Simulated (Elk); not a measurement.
```cif
data_structure
_symmetry_space_group_name_H-M 'P 1'
_symmetry_Int_Tables_number 1
_cell_length_a 3.9296
_cell_length_b 3.9296
_cell_length_c 3.9296
_cell_angle_alpha 90.000
_cell_angle_beta 90.000
_cell_angle_gamma 90.000
_cell_volume 60.68
loop_
_atom_site_label
_atom_site_type_symbol
_atom_site_fract_x
_atom_site_fract_y
_atom_site_fract_z
_atom_site_occupancy
Zn1 Zn 0.00000 0.00000 0.00000 1
Zn2 Zn 0.50000 0.50000 0.00000 1
Zn3 Zn 0.50000 0.00000 0.50000 1
Zn4 Zn 0.00000 0.50000 0.50000 1
```

Space group Fm-3m; a structure from a database of computed crystals, not necessarily the ambient phase.

The calculation used Kohn-Sham DFT of a periodic cell, PBE, APW+lo converged in Elk 11.2.3 (patched build).

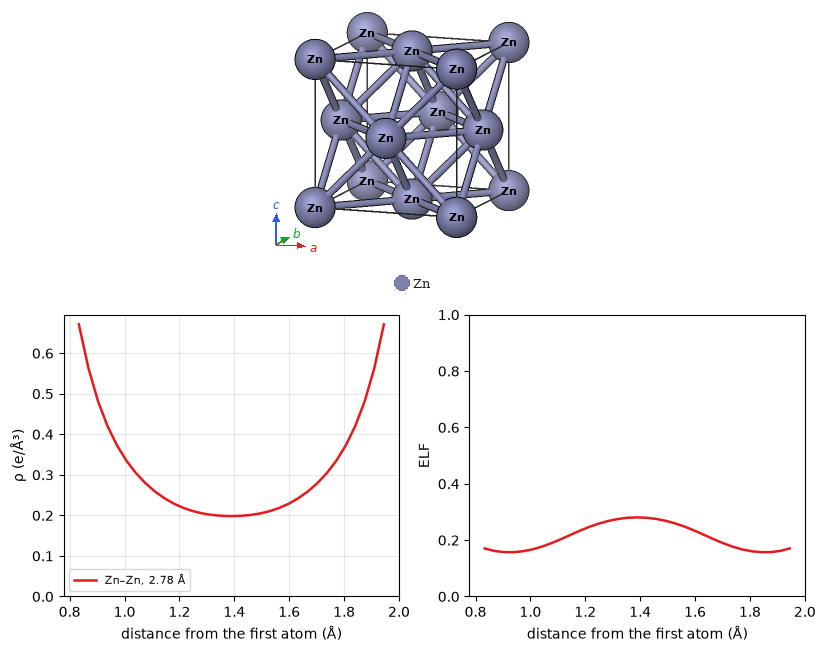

Zn. Electron density and electron localisation function along straight lines between neighbouring atoms. The curves leave out the atomic cores. The structure is drawn too.

The calculation treats all electrons.

**What can be read from the curves?**

Zn–Zn (2.78 Å): ρ at the midpoint is about 0.2 e/Å³; the ELF is about 0.30 at the midpoint; no localised pair shows between them.

The PBE single point behind this needed 14 s of wall time on 4 threads of Arm Neoverse V1. Launch command: `OMP_NUM_THREADS=4 elk`. The host was shared, so the time is rough.
